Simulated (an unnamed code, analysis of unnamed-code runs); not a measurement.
# RbMgF3 (Pm-3m), nudged elastic band: V_Rb hop (4.1 Å) (q = −1), part 2 of 4

Aim: the barrier of one jump in RbMgF3 (Pm-3m) at charge −1: V_Rb hop (4.1 Å). The model is a cell of 40 host atoms with 1 Rb taken out; Rb is the atom that moves.

unnamed code; plane-wave PAW DFT, r2SCAN; nudged elastic band between two relaxed defect structures at fixed charge in a uniform background.

So far: Set-up; Relaxation of the start point, charge −1.

## 3. Relaxation of the end point, charge −1

Level of this step: plane-wave PAW DFT, r2SCAN; relaxation of all atoms of a defect supercell at fixed charge in a uniform background (unnamed code).

The end point is relaxed in the same cell and settings, so that the two energies compare.

File qm1.end/input.yaml:

```yaml
crystal:
  lattice:
    - [8.12006156, 0.0, 0.0]
    - [0.0, 8.12006156, 0.0]
    - [0.0, 0.0, 8.12006156]
  atoms:
    - { symbol: Rb, position: [0.0, 0.0, 0.0] }
    - { symbol: Mg, position: [0.25, 0.25, 0.25] }
[... 9 atom lines left out ...]
    - { symbol: Mg, position: [0.25, 0.75, 0.25] }
[... 4 atom lines left out ...]
    - { symbol: Mg, position: [0.25, 0.75, 0.75] }
[... 1 atom line left out ...]
    - { symbol: F, position: [0.25, 0.5, 0.75] }
    - { symbol: F, position: [0.25, 0.75, 0.5] }
[... 3 atom lines left out ...]
    - { symbol: F, position: [0.75, 0.0, 0.25] }
[... 1 atom line left out ...]
    - { symbol: Rb, position: [0.5, -0.5, 0.5] }
[... 5 atom lines left out ...]
    - { symbol: Mg, position: [0.75, 0.75, 0.25] }
    - { symbol: F, position: [0.5, 0.75, 0.25] }
[... 2 atom lines left out ...]
    - { symbol: Mg, position: [0.75, 0.75, 0.75] }
    - { symbol: F, position: [0.5, 0.75, 0.75] }
    - { symbol: F, position: [0.75, 0.5, 0.75] }
    - { symbol: F, position: [0.75, 0.75, 0.5] }
total_charge: -1
basis:
  ecutwfc: 500
  xc_grid: 2
hamiltonian:
  xc: r2scan
kpoints:
  mp_grid: { grid: [1, 1, 1] }
scf:
  occupations: { method: fixed }
  max_iter: 100
output:
  forces: true
relax:
  f_tol: 0.015
  max_steps: 70
  random_displacement: { amplitude: 0.03, seed: 2469 }
```

Command:

```bash
dft run input.yaml --threads 4 --pin off --max-ram 7536MiB --backend cpu --events-out ev --progress --plain --runs-dir out
```

Numbers of over 12 decimals in the logs are rounded to 6 here.

The program printed:

```text
[...]
Crystal: 39 atoms, lattice volume = 535.400 Å³
Basis set: ecut = 500 eV, 13613 PW (Γ), exchange–correlation on 120×120×120 points (8 copies of the dense FFT grid, shifted against one another)
Bands: 195, of which v1, the nominal top of the filled ones, is band 156 counted from 1 (155 counted from 0)
Symmetry: 1 space group operations
k-points: 1
[...]
SCF iter   1: F=—  HF=-57852.692928 eV  |F-HF|=—  |Δ(HF+E_count)|=         —  Δρ=5.87e-3  dr2=1.32e-1  dr2_τ=7.07e-1  ethr=1.77e-3  ⟨swp⟩=6.0  Hψ=589  notcnv=0  defer=34
[...]
SCF iter   7: F=-57853.543255 eV  HF=-57853.543254 eV  |F-HF|=4.98e-7  |Δ(HF+E_count)|=   2.01e-5  Δρ=3.53e-5  dr2=3.94e-6  dr2_τ=3.82e-7  ethr=1.80e-9  ⟨swp⟩=5.0  Hψ=636  notcnv=0
SCF 1 converged in 7 iterations: F = -57853.543255 eV  dr2 = 3.94e-6
[...]
- { symbol: Mg, position: [0.253496, 0.753314, 0.253547] }
    - { symbol: F, position: [-0.000147, 0.749600, 0.249840] }
    - { symbol: F, position: [0.249793, 0.499669, 0.249844] }
[...]
- { symbol: Rb, position: [-0.000151, 0.499662, 0.499917] }
    - { symbol: Mg, position: [0.253500, 0.753316, 0.746263] }
[...]
- { symbol: Rb, position: [0.499864, -0.000321, -0.000103] }
    - { symbol: Mg, position: [0.746213, 0.246028, 0.253560] }
[...]
- { symbol: Rb, position: [0.499861, -0.500321, 0.499910] }
    - { symbol: Mg, position: [0.746207, 0.246021, 0.746264] }
[...]
- { symbol: Rb, position: [0.499862, 0.499664, -0.000101] }
    - { symbol: Mg, position: [0.746214, 0.753313, 0.253547] }
[...]
- { symbol: F, position: [0.749925, 0.749599, -9.864564788793651e-5] }
    - { symbol: Mg, position: [0.746216, 0.753313, 0.746268] }
    - { symbol: F, position: [0.499856, 0.745733, 0.753847] }
    - { symbol: F, position: [0.749927, 0.499667, 0.749979] }
    - { symbol: F, position: [0.753807, 0.745711, 0.499907] }
[key lines of the parts left out:]
SCF converged after 6 iterations
Free energy (F): -57853.989588 eV
Fermi energy:    2.045794 eV
```

It took 17 s on 4 threads of Arm Neoverse V1, shared host; peak memory 0.77 GiB; 63 s of CPU time.

The steps of the relaxation:

```csv
step,energy less that of the first step (eV),largest force component (eV/Å)
1,0.0000,0.7854
2,-0.2277,0.4684
3,-0.4453,0.0355
4,-0.4463,0.0014
```

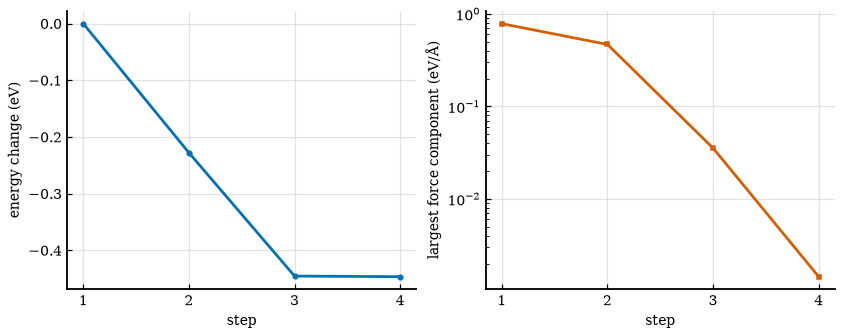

Energy and largest force along the relaxation.

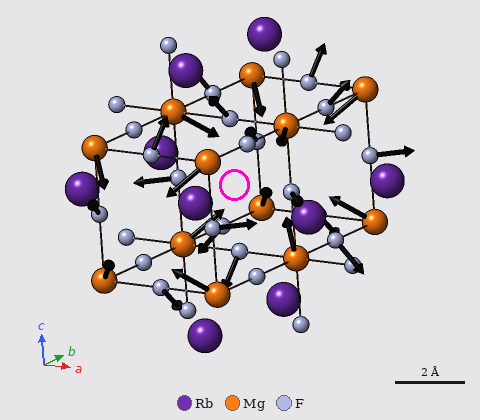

Displacements in the relaxation from the typed sites near the centre, exaggerated, the mean shift taken out; the longest in the cell stands for 0.05 Å. A ring marks the middle of the ideal hop wherever no atom is near it.

The atoms that moved most (Å, from the sites as typed, ahead of the random displacement, the mean shift of all atoms taken out):

```csv
atom,dx,dy,dz,length
Mg7,0.030,-0.030,-0.030,0.051
Mg17,0.030,0.030,-0.030,0.051
Mg27,-0.030,-0.030,-0.030,0.051
Mg22,-0.030,-0.030,0.030,0.051
Mg2,0.030,-0.030,0.030,0.051
Mg32,-0.030,0.030,0.030,0.051
Mg36,-0.030,0.030,-0.030,0.051
Mg12,0.030,0.030,0.030,0.051
```

Neighbours of Rb26 at the end:

```csv
atom,distance (Å)
F39,2.871
F33,2.871
F37,2.871
F23,2.871
F20,2.871
F30,2.871
F28,2.871
F10,2.871
F14,2.872
F38,2.872
F19,2.872
F34,2.872
```

Numbers from this step:

- free energy: -57853.9896 eV
- largest move from the ideal geometry of this structure, a common shift of the far atoms taken out: 0.05136 Å

The relaxation gained 0.446 eV and ended with a largest force component of 0.0018 eV/Å. The end lies within 1 meV of the start.

(Continued in part 3 of 4.)

[Logs are printed without paths, hosts, clocks, repeated set-up lines and the standing remarks that a program may print on its own settings, such as how far it seeks lower states.]

[Hosts, paths, dates, database ids (printed as entryN), source tags and the programs' standing remarks are cut or masked in the printed files.]
